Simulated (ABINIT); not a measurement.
## SnO2 (Cassiterite): a self-consistent loop beyond G0W0, cycle by cycle

Aim: iterate the self-energy on SnO2 (Cassiterite) and follow the gap from cycle to cycle.

Main program and level: ABINIT 10.8.3; PBE and many-body steps on it, plane waves.

**What was measured.**

- Gap 3.6 eV: experimental gap quoted from earlier work; bulk crystal (quoted in “Study on the Photocatalytic Properties of Flower-Shaped SnO2”, 2022, pmc:9565917).

Most raw output is cut from this account.

## (1) The structure

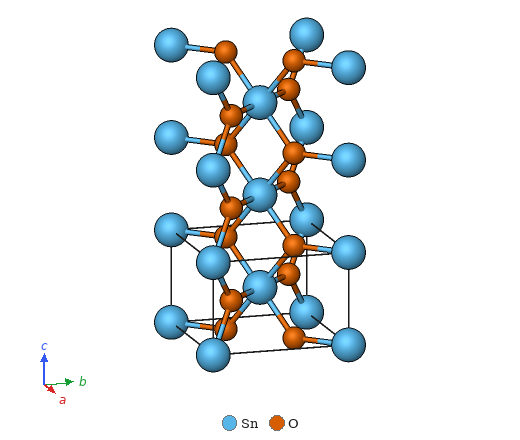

The cell as given, slightly off an axis (tin blue, oxygen orange). 1×1×3 cells are drawn. Some periodic images of atoms are drawn too.

Coordinates:

```cif
data_structure
_symmetry_space_group_name_H-M 'P4_2/mnm'
_symmetry_Int_Tables_number 136
_cell_length_a 4.7380
_cell_length_b 4.7380
_cell_length_c 3.1865
_cell_angle_alpha 90.000
_cell_angle_beta 90.000
_cell_angle_gamma 90.000
_cell_volume 71.53
loop_
_atom_site_label
_atom_site_type_symbol
_atom_site_symmetry_multiplicity
_atom_site_Wyckoff_symbol
_atom_site_fract_x
_atom_site_fract_y
_atom_site_fract_z
_atom_site_occupancy
Sn1 Sn 2 a 0.00000 0.00000 0.00000 1
O1 O 4 f 0.30710 0.30710 0.00000 1
```

The cell and positions come from the Crystallography Open Database and are kept as given unless a step says otherwise.

## (2) Empty states on the mesh, 4×4×4 mesh, 89 bands

This step: ABINIT 10.8.3; DFT, PBE, plane waves, norm-conserving pseudopotentials.

The sums over transitions need many empty states on a uniform mesh; this step solves for them.

Contents of run.abi:

```
acell 3*1.0 Angstrom
rprim 
  4.738000000000 0.000000000000 0.000000000000
  0.000000000000 4.738000000000 0.000000000000
  0.000000000000 0.000000000000 3.186500000000
ntypat 2
znucl 50 8
natom 6
typat 1 1 2 2 2 2
xred 
  0.000000000000 0.000000000000 0.000000000000
  0.500000000000 0.500000000000 0.500000000000
  0.307100000000 0.307100000000 0.000000000000
  0.192900000000 0.807100000000 0.500000000000
  0.692900000000 0.692900000000 0.000000000000
  0.807100000000 0.192900000000 0.500000000000
pp_dirpath "pseudos"
pseudos "Sn.upf, O.upf"
ecut 42
ngkpt 4 4 4
nshiftk 1
shiftk 0 0 0
kptopt 1
chksymbreak 0
iscf -2
irdden 1
istwfk *1
nband 89
nbdbuf 8
tolwfr 1e-09
nstep 60
prtvol 0
indata_prefix "in"
outdata_prefix "out"
tmpdata_prefix "tmp"
```

On the command line:

```console
$ OMP_NUM_THREADS=1 mpirun -n 4 abinit run.abi > log
```

Wall time 68 s (4 MPI ranks of Arm Neoverse V1, shared host); peak memory 0.44 GiB.

Numbers from this step:

* gap: 1.284 eV
* k of the valence top: 0, 0, 0
* k of the conduction bottom: 0, 0, 0
* least direct gap: 1.284 eV
* k points computed: 18
* lowest point of the top converged band, above the valence top: 36.96 eV

On this mesh the gap is 1.284 eV.

The density comes from a self-consistent run that is not shown.

## (3) Screening, 4×4×4 mesh, 81 bands, screening to 106.1 eV

The RPA dielectric matrix is built and inverted for each q.

This step: RPA screening on PBE, plane waves, norm-conserving pseudopotentials.

run.abi: that of step 2 with these lines changed.

```diff
@@ -24,10 +24,11 @@
 chksymbreak 0
-iscf -2
-irdden 1
 istwfk *1
-nband 89
-nbdbuf 8
-tolwfr 1e-09
-nstep 60
-prtvol 0
+occopt 1
+irdwfk 1
+optdriver 3
+nband 81
+ecuteps 3.9
+inclvkb 2
+awtr 1
+symchi 1
 indata_prefix "in"
```

It took 2.7 min on 4 MPI ranks; peak memory 2.3 GiB.

This step gave:

```
ε∞ with local fields, on this mesh, along the program's q direction : 4.545
the same without local fields                                       : 4.746
plasma frequency                                                    : 36.20 eV
plane waves in the screening matrix                                 : 177
```

Local fields lower ε∞ by 4 %. On a Γ-centred mesh this coarse the value itself is usually too large, while a short band sum pulls it down.

## (4) G0W0

The self-energy is evaluated for the states that the input lists, and the levels follow from it, in one-shot runs by the linearised quasiparticle equation.

This step: G0W0 on PBE, plane waves, norm-conserving pseudopotentials.

run.abi: that of step 3 with these lines changed.

```diff
@@ -27,8 +27,15 @@
 irdwfk 1
-optdriver 3
+optdriver 4
 nband 81
+gwcalctyp 0
+ecutsigx 42
+symsigma 1
+nkptgw 1
+kptgw 
+  0.0000000000 0.0000000000 0.0000000000
+bdgw 
+  32 36
 ecuteps 3.9
-inclvkb 2
-awtr 1
-symchi 1
+irdscr 1
+ppmodel 1
 indata_prefix "in"
```

The job ended after 7.6 s (4 MPI ranks; peak memory 1.7 GiB).

Numbers from this step:

| Quantity | Value |
| --- | --- |
| G0W0 gap on the points computed | 2.79 eV |
| starting gap on the mesh | 1.284 eV |
| k of the valence top | 0, 0, 0 |
| k of the conduction bottom | 0, 0, 0 |
| Z at the valence top | 0.79 |
| Z at the conduction bottom | 0.846 |
| least direct G0W0 gap on the computed points | 2.79 eV |

The gap on the mesh goes from 1.28 eV to 2.79 eV, a correction of +1.51 eV.

## (5) evGW0, cycle 1

This step: evGW0 on PBE, plane waves, norm-conserving pseudopotentials.

run.abi: that of step 4 with these lines changed.

```diff
@@ -29,10 +29,44 @@
 nband 81
-gwcalctyp 0
+gwcalctyp 10
 ecutsigx 42
 symsigma 1
-nkptgw 1
+nkptgw 18
 kptgw 
   0.0000000000 0.0000000000 0.0000000000
+  0.2500000000 0.0000000000 0.0000000000
+  0.5000000000 0.0000000000 0.0000000000
+  0.2500000000 0.2500000000 0.0000000000
+  0.5000000000 0.2500000000 0.0000000000
+  0.5000000000 0.5000000000 0.0000000000
+  0.0000000000 0.0000000000 0.2500000000
+  0.2500000000 0.0000000000 0.2500000000
+  0.5000000000 0.0000000000 0.2500000000
+  0.2500000000 0.2500000000 0.2500000000
+  0.5000000000 0.2500000000 0.2500000000
+  0.5000000000 0.5000000000 0.2500000000
+  0.0000000000 0.0000000000 0.5000000000
+  0.2500000000 0.0000000000 0.5000000000
+  0.5000000000 0.0000000000 0.5000000000
+  0.2500000000 0.2500000000 0.5000000000
+  0.5000000000 0.2500000000 0.5000000000
+  0.5000000000 0.5000000000 0.5000000000
 bdgw 
-  32 36
+  23 40
+  23 40
+  23 40
+  23 40
+  23 40
+  23 40
+  23 40
+  23 40
+  23 40
+  23 40
+  23 40
+  23 40
+  23 40
+  23 40
+  23 40
+  23 40
+  23 40
+  23 40
 ecuteps 3.9
```

The job ended after 8.3 min (4 MPI ranks; peak memory 3.6 GiB; 33 min of CPU time).

Numbers from this step:

```yaml
quasiparticle_gap_on_the_mesh: 3.082 eV
gap_of_the_density_functional_on_the_mesh: 1.284 eV
k_of_the_valence_top: 0, 0, 0
k_of_the_conduction_bottom: 0, 0, 0
z_at_the_valence_top: 0.79
z_at_the_conduction_bottom: 0.846
least_direct_quasiparticle_gap_on_the_computed_points: 3.082 eV
```

Against G0W0 in ABINIT (4×4×4 mesh, 81 bands, screening to 106.1 eV, Godby-Needs plasmon pole), the gap moves by +0.292 eV. This first cycle still uses the starting levels; it takes the full correction, at all points of the mesh, and its linearised value is 2.790 eV.

## (6) evGW0, cycle 2

The corrected levels of the last cycle go back in.

run.abi: that of step 5 with these lines changed.

```diff
@@ -74,2 +74,3 @@
 ppmodel 1
+irdqps 1
 indata_prefix "in"
```

The job ended after 8.3 min (4 MPI ranks; peak memory 3.6 GiB; 33 min of CPU time).

Numbers from this step:

```yaml
quasiparticle_gap_on_the_mesh: 3.019 eV
gap_of_the_density_functional_on_the_mesh: 1.284 eV
k_of_the_valence_top: 0, 0, 0
k_of_the_conduction_bottom: 0, 0, 0
least_direct_quasiparticle_gap_on_the_computed_points: 3.019 eV
```

Against the cycle before, the gap moves by −0.063 eV.

## (7) evGW0, cycle 3

run.abi is that of step 6.

Run time: 8.2 min. Hardware: 4 MPI ranks; peak memory 3.6 GiB; 33 min of CPU time.

Numbers from this step:

* quasiparticle gap on the mesh: 3.01 eV
* gap of the density functional on the mesh: 1.284 eV
* k of the valence top: 0, 0, 0
* k of the conduction bottom: 0, 0, 0
* least direct quasiparticle gap on the computed points: 3.01 eV

Against the cycle before, the gap moves by −0.009 eV.

## (8) Screening, 4×4×4 mesh, 81 bands, screening to 106.1 eV

This step: RPA screening on PBE, plane waves, norm-conserving pseudopotentials.

Contents of run.abi:

```
acell 3*1.0 Angstrom
rprim 
  4.738000000000 0.000000000000 0.000000000000
  0.000000000000 4.738000000000 0.000000000000
  0.000000000000 0.000000000000 3.186500000000
ntypat 2
znucl 50 8
natom 6
typat 1 1 2 2 2 2
xred 
  0.000000000000 0.000000000000 0.000000000000
  0.500000000000 0.500000000000 0.500000000000
  0.307100000000 0.307100000000 0.000000000000
  0.192900000000 0.807100000000 0.500000000000
  0.692900000000 0.692900000000 0.000000000000
  0.807100000000 0.192900000000 0.500000000000
pp_dirpath "pseudos"
pseudos "Sn.upf, O.upf"
ecut 42
ngkpt 4 4 4
nshiftk 1
shiftk 0 0 0
kptopt 1
chksymbreak 0
istwfk *1
occopt 1
irdwfk 1
optdriver 3
nband 81
ecuteps 3.9
inclvkb 2
awtr 1
symchi 1
gwcalctyp 10
mbpt_sciss 2.540 eV
nqptdm 1
qptdm 
  0 0 0
indata_prefix "in"
outdata_prefix "out"
tmpdata_prefix "tmp"
```

Wall time 39 s (4 MPI ranks); peak memory 2.3 GiB; 2.6 min of CPU time.

This step gave:

```yaml
eps_infinity_with_local_fields_on_this_mesh_along_the_program_s_q_direction: 3.703
the_same_without_local_fields: 3.837
plasma_frequency: 36.20 eV
plane_waves_in_the_screening_matrix: 177
```

This screening uses the functional's bands under a rigid shift, the mean opening of the cycle before.

## (9) Screening, 4×4×4 mesh, 81 bands, screening to 106.1 eV

This step: RPA screening on PBE from quasiparticle energies, plane waves, norm-conserving pseudopotentials.

run.abi: that of step 8 with these lines changed.

```diff
@@ -33,7 +33,23 @@
 symchi 1
+irdqps 1
 gwcalctyp 10
-mbpt_sciss 2.540 eV
-nqptdm 1
+nqptdm 17
 qptdm 
-  0 0 0
+  0.2500000000 0.0000000000 0.0000000000
+  0.5000000000 0.0000000000 0.0000000000
+  0.2500000000 0.2500000000 0.0000000000
+  0.5000000000 0.2500000000 0.0000000000
+  0.5000000000 0.5000000000 0.0000000000
+  0.0000000000 0.0000000000 0.2500000000
+  0.2500000000 0.0000000000 0.2500000000
+  0.5000000000 0.0000000000 0.2500000000
+  0.2500000000 0.2500000000 0.2500000000
+  0.5000000000 0.2500000000 0.2500000000
+  0.5000000000 0.5000000000 0.2500000000
+  0.0000000000 0.0000000000 0.5000000000
+  0.2500000000 0.0000000000 0.5000000000
+  0.5000000000 0.0000000000 0.5000000000
+  0.2500000000 0.2500000000 0.5000000000
+  0.5000000000 0.2500000000 0.5000000000
+  0.5000000000 0.5000000000 0.5000000000
 indata_prefix "in"
```

Contents of mrgscr.stdin:

```
2
merged
q0_SCR
out_SCR
1
```

On the command line:

```console
$ OMP_NUM_THREADS=1 mpirun -n 4 abinit run.abi > log; mrgscr < mrgscr.stdin
```

The job ended after 2.1 min (4 MPI ranks; peak memory 2.1 GiB; 8.4 min of CPU time).

Numbers from this step:

| Property | Result |
| --- | --- |
| plasma frequency | 36.20 eV |
| plane waves in the screening matrix | 177 |

This screening reads the quasiparticle levels of the cycle before.

## (10) evGW, cycle 1

This step: evGW on PBE, plane waves, norm-conserving pseudopotentials.

run.abi: that of step 9 with these lines changed.

```diff
@@ -27,12 +27,10 @@
 irdwfk 1
-optdriver 3
+optdriver 4
 nband 81
-ecuteps 3.9
-inclvkb 2
-awtr 1
-symchi 1
-irdqps 1
 gwcalctyp 10
-nqptdm 17
-qptdm 
+ecutsigx 42
+symsigma 1
+nkptgw 18
+kptgw 
+  0.0000000000 0.0000000000 0.0000000000
   0.2500000000 0.0000000000 0.0000000000
@@ -54,2 +52,25 @@
   0.5000000000 0.5000000000 0.5000000000
+bdgw 
+  23 40
+  23 40
+  23 40
+  23 40
+  23 40
+  23 40
+  23 40
+  23 40
+  23 40
+  23 40
+  23 40
+  23 40
+  23 40
+  23 40
+  23 40
+  23 40
+  23 40
+  23 40
+ecuteps 3.9
+irdscr 1
+ppmodel 1
+irdqps 1
 indata_prefix "in"
```

On the command line:

```console
$ OMP_NUM_THREADS=1 mpirun -n 4 abinit run.abi > log
```

Elapsed: 8.3 min, on 4 MPI ranks; peak memory 3.6 GiB.

Numbers from this step:

| Property | Result |
| --- | --- |
| quasiparticle gap on the mesh | 3.424 eV |
| gap of the density functional on the mesh | 1.284 eV |
| k of the valence top | 0, 0, 0 |
| k of the conduction bottom | 0, 0, 0 |
| least direct quasiparticle gap on the computed points | 3.424 eV |

Against G0W0 in ABINIT (4×4×4 mesh, 81 bands, screening to 106.1 eV, Godby-Needs plasmon pole), the gap moves by +0.634 eV.

## (11) Screening, 4×4×4 mesh, 81 bands, screening to 106.1 eV

This step: RPA screening on PBE, plane waves, norm-conserving pseudopotentials.

Contents of run.abi:

```
acell 3*1.0 Angstrom
rprim 
  4.738000000000 0.000000000000 0.000000000000
  0.000000000000 4.738000000000 0.000000000000
  0.000000000000 0.000000000000 3.186500000000
ntypat 2
znucl 50 8
natom 6
typat 1 1 2 2 2 2
xred 
  0.000000000000 0.000000000000 0.000000000000
  0.500000000000 0.500000000000 0.500000000000
  0.307100000000 0.307100000000 0.000000000000
  0.192900000000 0.807100000000 0.500000000000
  0.692900000000 0.692900000000 0.000000000000
  0.807100000000 0.192900000000 0.500000000000
pp_dirpath "pseudos"
pseudos "Sn.upf, O.upf"
ecut 42
ngkpt 4 4 4
nshiftk 1
shiftk 0 0 0
kptopt 1
chksymbreak 0
istwfk *1
occopt 1
irdwfk 1
optdriver 3
nband 81
ecuteps 3.9
inclvkb 2
awtr 1
symchi 1
gwcalctyp 10
mbpt_sciss 3.002 eV
nqptdm 1
qptdm 
  0 0 0
indata_prefix "in"
outdata_prefix "out"
tmpdata_prefix "tmp"
```

Elapsed: 40 s, on 4 MPI ranks; peak memory 2.3 GiB.

This step gave:

| Item | Value |
| --- | --- |
| ε∞ with local fields, on this mesh, along the program's q direction | 3.599 |
| the same without local fields | 3.724 |
| plasma frequency | 36.20 eV |
| plane waves in the screening matrix | 177 |

This screening uses the functional's bands under a rigid shift, the mean opening of the cycle before.

## (12) Screening, 4×4×4 mesh, 81 bands, screening to 106.1 eV

This step: RPA screening on PBE from quasiparticle energies, plane waves, norm-conserving pseudopotentials.

run.abi: that of step 11 with these lines changed.

```diff
@@ -33,7 +33,23 @@
 symchi 1
+irdqps 1
 gwcalctyp 10
-mbpt_sciss 3.002 eV
-nqptdm 1
+nqptdm 17
 qptdm 
-  0 0 0
+  0.2500000000 0.0000000000 0.0000000000
+  0.5000000000 0.0000000000 0.0000000000
+  0.2500000000 0.2500000000 0.0000000000
+  0.5000000000 0.2500000000 0.0000000000
+  0.5000000000 0.5000000000 0.0000000000
+  0.0000000000 0.0000000000 0.2500000000
+  0.2500000000 0.0000000000 0.2500000000
+  0.5000000000 0.0000000000 0.2500000000
+  0.2500000000 0.2500000000 0.2500000000
+  0.5000000000 0.2500000000 0.2500000000
+  0.5000000000 0.5000000000 0.2500000000
+  0.0000000000 0.0000000000 0.5000000000
+  0.2500000000 0.0000000000 0.5000000000
+  0.5000000000 0.0000000000 0.5000000000
+  0.2500000000 0.2500000000 0.5000000000
+  0.5000000000 0.2500000000 0.5000000000
+  0.5000000000 0.5000000000 0.5000000000
 indata_prefix "in"
```

mrgscr.stdin is that of step 9.

On the command line:

```console
$ OMP_NUM_THREADS=1 mpirun -n 4 abinit run.abi > log; mrgscr < mrgscr.stdin
```

It took 2.1 min on 4 MPI ranks; peak memory 2.1 GiB; 8.4 min of CPU time.

Numbers from this step:

```yaml
plasma_frequency: 36.20 eV
plane_waves_in_the_screening_matrix: 177
```

This screening reads the quasiparticle levels of the cycle before.

## (13) evGW, cycle 2

This step: evGW on PBE, plane waves, norm-conserving pseudopotentials.

run.abi: that of step 12 with these lines changed.

```diff
@@ -27,12 +27,10 @@
 irdwfk 1
-optdriver 3
+optdriver 4
 nband 81
-ecuteps 3.9
-inclvkb 2
-awtr 1
-symchi 1
-irdqps 1
 gwcalctyp 10
-nqptdm 17
-qptdm 
+ecutsigx 42
+symsigma 1
+nkptgw 18
+kptgw 
+  0.0000000000 0.0000000000 0.0000000000
   0.2500000000 0.0000000000 0.0000000000
@@ -54,2 +52,25 @@
   0.5000000000 0.5000000000 0.5000000000
+bdgw 
+  23 40
+  23 40
+  23 40
+  23 40
+  23 40
+  23 40
+  23 40
+  23 40
+  23 40
+  23 40
+  23 40
+  23 40
+  23 40
+  23 40
+  23 40
+  23 40
+  23 40
+  23 40
+ecuteps 3.9
+irdscr 1
+ppmodel 1
+irdqps 1
 indata_prefix "in"
```

On the command line:

```console
$ OMP_NUM_THREADS=1 mpirun -n 4 abinit run.abi > log
```

The job ended after 8.2 min (4 MPI ranks; peak memory 3.6 GiB; 33 min of CPU time).

Numbers from this step:

* quasiparticle gap on the mesh: 3.478 eV
* gap of the density functional on the mesh: 1.284 eV
* k of the valence top: 0, 0, 0
* k of the conduction bottom: 0, 0, 0
* least direct quasiparticle gap on the computed points: 3.478 eV

Against the cycle before, the gap moves by +0.054 eV.

[end of part 1 of 2]

[Paths, hosts, dates, memory and timing lines, banners, echoed tables and standing remarks are left out of the program output.]

[Logs are printed without paths, hosts, clocks, repeated set-up lines and the standing remarks that a program may print on its own settings, such as how far it seeks lower states.]

[Runs of the session that timed out or met a known fault of the program may be left out.]

[Hosts, paths, dates, database ids (printed as entryN), source tags and the programs' standing remarks are cut or masked in the printed files.]

[G0W0 gaps are taken among the corrected bands and points alone; a level outside them can change the order at an edge.]

[Where the unnamed code stands beside ABINIT at settings called matched, ABINIT's density can come from a denser mesh and the files from another edition; pairs whose starting gaps differed by over 0.03 eV were left out, so agreement reads better than it is.]
